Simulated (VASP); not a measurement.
# LiCl: projected density of states

LiCl, cubic, space group Fm3̄m (No. 225), with a = 4.961 Å. An LDA calculation by VASP (11 × 11 × 11 k-points). The curves are smoothed (Gaussian, σ = 0.1 eV). Projections count the spheres around the atoms, so they don't add up to the total; percentages are shares of the projected part. Zero is the top of the valence band.

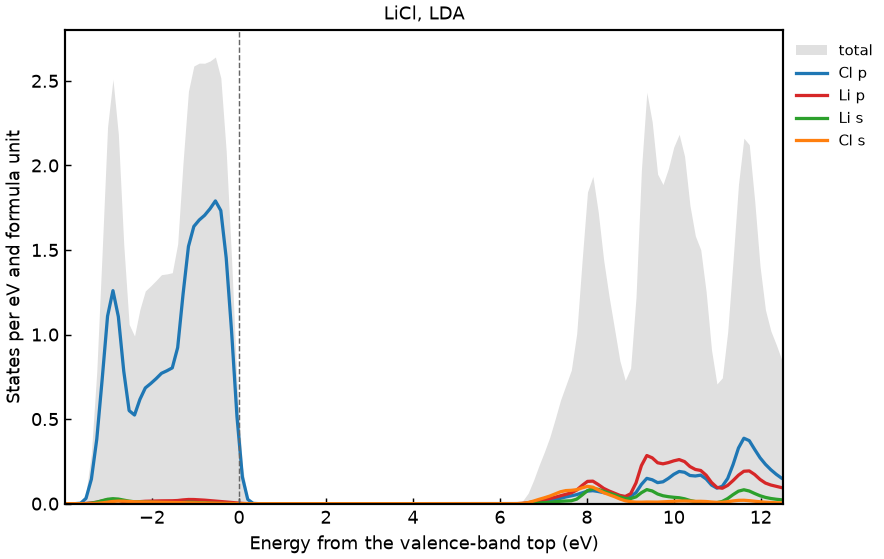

## Questions

1. What are the highest filled states made of?
2. Where in the plot is the highest peak of filled states, and what makes it?
3. How wide is the gap?

## Answers

1. Almost purely Cl p (98 %), counted over the uppermost 1 eV.
2. Near −0.5 eV; almost purely Cl p (98 %).
3. About 6.5 eV.

LDA as a rule gives too small a gap. The cell's volume is 10 % below the measured one.

The run (VASP, SCF and DOS, LDA, LiCl, 2 atoms, k-mesh 11×11×11, cutoff 650 eV) took 23 s on 2 MPI ranks of Intel Xeon Platinum 8488C (Sapphire Rapids), shared host.
